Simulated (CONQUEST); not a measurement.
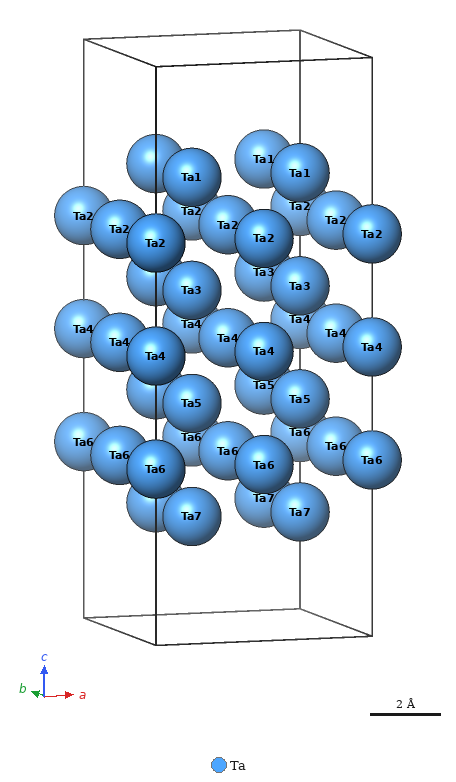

The structure (spheres-only view of the 2 × 2 repeat of the cell, with the vacuum cut short, seen slightly off an axis; atoms are numbered from 1 in the order of the input). An atom can appear more than once, as a periodic image.

## Density-of-states run, with input and output: Ta

Ta (slab, 7 atoms in the cell), computed with Kohn-Sham DFT of a periodic cell, OLYP, PseudoDojo NC PBE, no spin polarisation (CONQUEST 1.3).

The structure derives from an entry of the Crystallography Open Database. It belongs to a series of runs on one base structure; here: the (1 0 0) slab of Ta, cut from the database cell, not relaxed.

## What the program printed
```
Simulation cell dimensions:     6.2409 a0 x     6.2409 a0 x    47.0687 a0

      Atomic coordinates (a0)
         Atom         X         Y         Z  Species
            1    3.1205    3.1205   32.8957        1
            2    0.0000    0.0000   29.7753        1
            3    3.1205    3.1205   26.6548        1
            4    0.0000    0.0000   23.5343        1
            5    3.1205    3.1205   20.4139        1
            6    0.0000    0.0000   17.2934        1
            7    3.1205    3.1205   14.1729        1

         Monkhorst-Pack mesh:   5 x   5 x   1 gamma-centred
        This calculation includes non-local pseudopotentials,
         with a maximum core radius of      7.79231071

    Job title: Ta
    Job to be run: static calculation

    Ground state search:
      Support functions represented with PAO basis
      1:1 PAO to SF mapping
      Non-spin-polarised electrons
      Solving for the K matrix using diagonalisation
      Using order  1 Methfessel-Paxton smearing

    Integration grid size:     32 x   32 x  192

    Integration grid spacing:  0.195 a0 x 0.195 a0 x 0.245 a0

    Number of species:  1
    --------------------------------------------------------
    |   #  mass (au)  Charge (e)  SF Rad (a0)  NSF  Label  |
    --------------------------------------------------------
    |   1    180.950      13.000        8.090   19  Ta     |
    --------------------------------------------------------
          SCF tolerance:                 0.00000100
          SCF iterations:               100

    LibXC version:  6. 2. 2
    Using the GGA functional Handy & Cohen OPTX 01
    Using the GGA functional Lee, Yang & Parr

           radial cut-off to be used is taken to be max PAO cut-off radius for this species:    7.792311

           greatest ang. mom. for making density from PAOs:  2
    Minimum blocs/proc is     3072. Maximum blocs/proc is     3072
    set_atom_dens: In set_atomic_density, electrons :      91.000000000000
 matrix_size & matrix_size_padH =          133         133

    Screened ion int: energy:    -314.071275215324 Ha

    new_SC_potl: Starting.  Tolerance:  0.10000E-05

    PulayMixSC: Starting Pulay mixing, A_up =  0.300 A_dn =  0.300
    PulayMixSC: Spin non-polarised calculation.
    PulayMixSC: with Kerker preconditioning, q0 =  0.300
          Harris-Foulkes Energy            :      -456.861797542828754 Ha
          GroundState Energy (kT --> 0)    :      -456.861972433664334 Ha
          Free Energy (E-TS)               :      -456.862059879082153 Ha
          DFT Total Energy                 :      -453.486910855353472 Ha
          Total number of electrons        :        90.999999999997215
    PulayMixSC: Pulay iteration     1 residual:              0.23117E-02
          Harris-Foulkes Energy            :      -456.811712433627577 Ha
          GroundState Energy (kT --> 0)    :      -456.811839293107482 Ha
          Free Energy (E-TS)               :      -456.811902722847435 Ha
          DFT Total Energy                 :      -454.298904177510735 Ha
          Total number of electrons        :        91.000044388110965
    PulayMixSC: Pulay iteration     2 residual:              0.19075E-02
          Harris-Foulkes Energy            :      -456.714964346706211 Ha
          GroundState Energy (kT --> 0)    :      -456.715309874412299 Ha
          Free Energy (E-TS)               :      -456.715482638265371 Ha
          DFT Total Energy                 :      -456.538075818068705 Ha
          Total number of electrons        :        91.000180662725569
    PulayMixSC: Pulay iteration     3 residual:              0.93753E-03
          Harris-Foulkes Energy            :      -456.726099895504547 Ha
          GroundState Energy (kT --> 0)    :      -456.725929814261974 Ha
          Free Energy (E-TS)               :      -456.725844773640688 Ha
          DFT Total Energy                 :      -455.696166422048123 Ha
          Total number of electrons        :        91.000119374720612
    PulayMixSC: Pulay iteration     4 residual:              0.10061E-02
          Harris-Foulkes Energy            :      -456.688234899943041 Ha
          GroundState Energy (kT --> 0)    :      -456.688771550903084 Ha
          Free Energy (E-TS)               :      -456.689039876383106 Ha
          DFT Total Energy                 :      -456.565692676064145 Ha
          Total number of electrons        :        91.000157333931469
    PulayMixSC: Pulay iteration     5 residual:              0.35734E-03
          Harris-Foulkes Energy            :      -456.685177315894748 Ha
          GroundState Energy (kT --> 0)    :      -456.685698084226033 Ha
          Free Energy (E-TS)               :      -456.685958468391732 Ha
          DFT Total Energy                 :      -456.565409894393724 Ha
          Total number of electrons        :        91.000152303024805
    PulayMixSC: Pulay iteration     6 residual:              0.30410E-03
          Harris-Foulkes Energy            :      -456.679914129800295 Ha
          GroundState Energy (kT --> 0)    :      -456.680335933315973 Ha
          Free Energy (E-TS)               :      -456.680546835073869 Ha
          DFT Total Energy                 :      -456.547028959381009 Ha
          Total number of electrons        :        91.000141678476425
    PulayMixSC: Pulay iteration     7 residual:              0.27335E-03
          Harris-Foulkes Energy            :      -456.675404209625128 Ha
          GroundState Energy (kT --> 0)    :      -456.675720570314297 Ha
          Free Energy (E-TS)               :      -456.675878750658910 Ha
          DFT Total Energy                 :      -456.648099917702268 Ha
          Total number of electrons        :        91.000154814857083
    PulayMixSC: Pulay iteration     8 residual:              0.16211E-03
          Harris-Foulkes Energy            :      -456.675139121156008 Ha
          GroundState Energy (kT --> 0)    :      -456.675459293943959 Ha
          Free Energy (E-TS)               :      -456.675619380337935 Ha
          DFT Total Energy                 :      -456.643497395166435 Ha
          Total number of electrons        :        91.000153763505367
    PulayMixSC: Pulay iteration     9 residual:              0.14908E-03
          Harris-Foulkes Energy            :      -456.674277183630409 Ha
          GroundState Energy (kT --> 0)    :      -456.674560581742981 Ha
          Free Energy (E-TS)               :      -456.674702280799238 Ha
          DFT Total Energy                 :      -456.649741745678170 Ha
          Total number of electrons        :        91.000156206516138
    PulayMixSC: Pulay iteration    10 residual:              0.13250E-03
          Harris-Foulkes Energy            :      -456.673244529638282 Ha
          GroundState Energy (kT --> 0)    :      -456.673462016044653 Ha
          Free Energy (E-TS)               :      -456.673570759247866 Ha
          DFT Total Energy                 :      -456.657574601526107 Ha
          Total number of electrons        :        91.000155694444842
[... 24 further cycles ...]
    PulayMixSC: Pulay iteration    35 residual:              0.13095E-04
          Harris-Foulkes Energy            :      -456.670189462810924 Ha
          GroundState Energy (kT --> 0)    :      -456.670425002250511 Ha
          Free Energy (E-TS)               :      -456.670542771970247 Ha
          DFT Total Energy                 :      -456.670024786214015 Ha
          Total number of electrons        :        91.000155689371041
    PulayMixSC: Pulay iteration    36 residual:              0.10810E-04
          Harris-Foulkes Energy            :      -456.670054495843317 Ha
          GroundState Energy (kT --> 0)    :      -456.670313988296357 Ha
          Free Energy (E-TS)               :      -456.670443734522905 Ha
          DFT Total Energy                 :      -456.670072449590521 Ha
          Total number of electrons        :        91.000160403832297
    PulayMixSC: Pulay iteration    37 residual:              0.65035E-05
          Harris-Foulkes Energy            :      -456.670048645058159 Ha
          GroundState Energy (kT --> 0)    :      -456.670312339903774 Ha
          Free Energy (E-TS)               :      -456.670444187326609 Ha
          DFT Total Energy                 :      -456.670071780471346 Ha
          Total number of electrons        :        91.000160390619030
    PulayMixSC: Pulay iteration    38 residual:              0.56861E-05
          Harris-Foulkes Energy            :      -456.670040874874019 Ha
          GroundState Energy (kT --> 0)    :      -456.670316548645076 Ha
          Free Energy (E-TS)               :      -456.670454385530661 Ha
          DFT Total Energy                 :      -456.670058646076882 Ha
          Total number of electrons        :        91.000162417233270
    PulayMixSC: Pulay iteration    39 residual:              0.21038E-05
          Harris-Foulkes Energy            :      -456.670045091432144 Ha
          GroundState Energy (kT --> 0)    :      -456.670319986040795 Ha
          Free Energy (E-TS)               :      -456.670457433345121 Ha
          DFT Total Energy                 :      -456.670060465217716 Ha
          Total number of electrons        :        91.000159715171520
    PulayMixSC: Pulay iteration    40 residual:              0.16575E-05
          Harris-Foulkes Energy            :      -456.670048299516338 Ha
          GroundState Energy (kT --> 0)    :      -456.670323069662459 Ha
          Free Energy (E-TS)               :      -456.670460454735519 Ha
          DFT Total Energy                 :      -456.670060374537456 Ha
          Total number of electrons        :        91.000160216306028
    PulayMixSC: Pulay iteration    41 residual:              0.13049E-05
          Harris-Foulkes Energy            :      -456.670049866322415 Ha
          GroundState Energy (kT --> 0)    :      -456.670324413887784 Ha
          Free Energy (E-TS)               :      -456.670461687670468 Ha
          DFT Total Energy                 :      -456.670060525002953 Ha
          Total number of electrons        :        91.000160859446837
    PulayMixSC: Pulay iteration    42 residual:              0.10739E-05
          Harris-Foulkes Energy            :      -456.670051106575841 Ha
          GroundState Energy (kT --> 0)    :      -456.670324965797306 Ha
          Free Energy (E-TS)               :      -456.670461895408096 Ha
          DFT Total Energy                 :      -456.670060849637025 Ha
          Total number of electrons        :        91.000160949169512
    PulayMixSC: Pulay iteration    43 residual:              0.10020E-05
          Harris-Foulkes Energy            :      -456.670053433040380 Ha
          GroundState Energy (kT --> 0)    :      -456.670326652619735 Ha
          Free Energy (E-TS)               :      -456.670463262409442 Ha
          DFT Total Energy                 :      -456.670061771802523 Ha
          Total number of electrons        :        91.000156670939987
    PulayMixSC: Pulay iteration    44 residual:              0.88709E-06
    PulayMixSC: Reached SCF tolerance of  0.88709E-06 after     44 iterations
      | Number of electrons      =        91.000157
      |* band energy as 2Tr[K.H] =      -106.102591958415942 Ha
      |  screened ion-ion energy =      -314.071275215324249 Ha
      |  Ha correction           =        -3.879172682462687 Ha
      |  XC correction           =       -32.617208643762183 Ha
      | GS Energy with kT -> 0   =      -456.670326652619735 Ha
      | Free Energy as E-TS      =      -456.670463262409442 Ha
      |* Harris-Foulkes energy   =      -456.670053433040380 Ha
      |* DFT total energy        =      -456.670061771802523 Ha
      |  estimated accuracy      =         0.000008338762143 Ha
    get_E_and_F: Change in energy during last step of electronic optimisation: -0.23265E-05

    BIBLIOGRAPHY: Please consider citing the following references in the conquest.bib file

    CONQUEST:         Bowler2002pt, Miyazaki2004, Nakata2020
    Basis:            Bowler2019
    DM:               Bowler:2006xr
    Pseudopotentials: Hamann2013, Bowler2019
    XC references from LibXC:
      C. Lee, W. Yang, and R. G. Parr.,  Phys. Rev. B 37, 785 (1988)

    Warnings written to file Conquest_warnings; please check
```

## File coords.dat
```
    6.2409339101     0.0000000000     0.0000000000
    0.0000000000     6.2409339101     0.0000000000
    0.0000000000     0.0000000000    47.0686935998
7
  3.1204669551   3.1204669551  32.8957476743 1 T T T
  0.0000000000   0.0000000000  29.7752807162 1 T T T
  3.1204669551   3.1204669551  26.6548137580 1 T T T
  0.0000000000   0.0000000000  23.5343467999 1 T T T
  3.1204669551   3.1204669551  20.4138798418 1 T T T
  0.0000000000   0.0000000000  17.2934128836 1 T T T
  3.1204669551   3.1204669551  14.1729459255 1 T T T
```

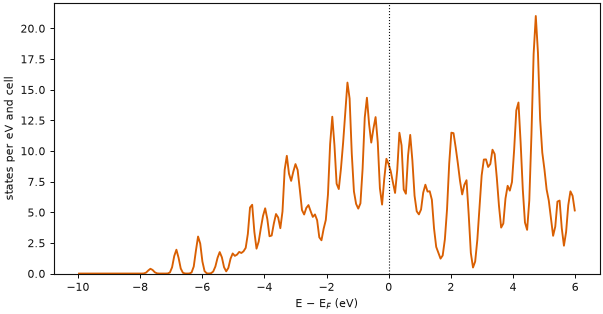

Density of states from the levels on the mesh of the run, whose fine structure reflects that mesh, with energies from the Fermi level of the run. At the top of the window the curve may fall because the computed bands end.

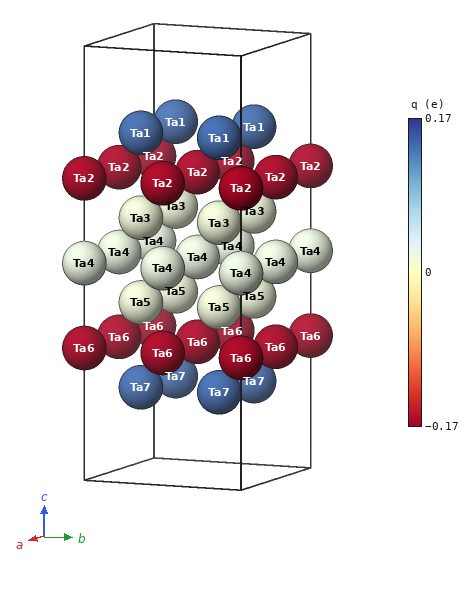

Mulliken charges, as the colour of each atom (spheres-only view of the 2 × 2 repeat of the cell, with the vacuum cut short, seen slightly off an axis; atoms are numbered from 1 in the order of the input). By element: Ta −0.16 to +0.14 e.

The run was set up as follows.

## Input file
```
IO.Title Ta
IO.Coordinates coords.dat
IO.FractionalAtomicCoords F
IO.Iprint 2
IO.Iprint_init 1
General.NumberOfSpecies 1
General.PseudopotentialType hamann
General.FunctionalType -110131
General.DifferentFunctional T
AtomMove.TypeOfRun static
AtomMove.FullStress T
Grid.GridCutoff 80
DM.SolutionMethod diagon
Diag.MPMesh T
Diag.GammaCentred T
Diag.MPMeshX 5
Diag.MPMeshY 5
Diag.MPMeshZ 1
Diag.kT 0.00734986
minE.SCTolerance 1e-6
Diag.SmearingType 1
Diag.MPOrder 1
SC.MaxIters 100
IO.AtomChargeOutput T
SC.KerkerPreCondition T
SC.KerkerFactor 0.3
SC.LinearMixingFactor 0.3
IO.writeDOS T
IO.write_proj_DOS T
IO.DumpChargeDensity T
IO.DumpESPot T
%block ChemicalSpeciesLabel
1 180.950 Ta
%endblock
```

Launched with:
```bash
Conquest, then PostProcessCQ with the Process lines added to Conquest_input
```

## Results in brief

```csv
quantity,value
outcome,converged
electrons treated,91
free energy,−12426.6364 eV
gap on the k-point mesh,none (metallic)
hardware,"1 thread of Intel Xeon (Granite Rapids), 32 GiB of memory available, shared host"
wall time,2.7 min
peak memory,1 GiB
```

## Notes

Further notes kept with the run: read_and_write: Functional in input file differs to pseudopotential but proceeding: -110131 101. Points of doubt noted for this run: potential of other functional. Spin–orbit coupling is left out, which matters for Ta.
